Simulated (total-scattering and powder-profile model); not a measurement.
# Bi₁₄SO₂₄: one structure, two pair distribution functions

Bi₁₄SO₂₄ in the monoclinic space group Cm; a = 12.254 Å, b = 17.183 Å, c = 8.661 Å and β = 134.9° (computed by DFT). Both functions were computed from this structure, cut at Q = 35 Å⁻¹.

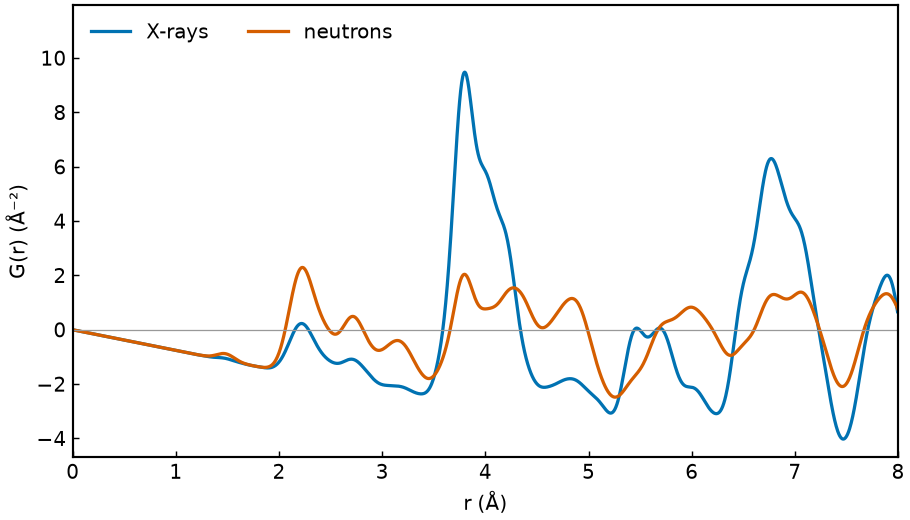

Every pair of atoms contributes at the same distance to both curves, but not with the same weight, since it counts by the product of what both atoms scatter. Bi–Bi pairs, nearest at 3.58 Å, have a weight of 5.58 with X-rays and 1.62 with neutrons (1 would be a pair of average scatterers). X-rays weigh atoms by their electrons (Bi 83, S 16 and O 8), neutrons by nuclear scattering lengths (Bi 8.5 fm, S 2.8 fm and O 5.8 fm). The run says nothing on whether this crystal structure is the stable one.
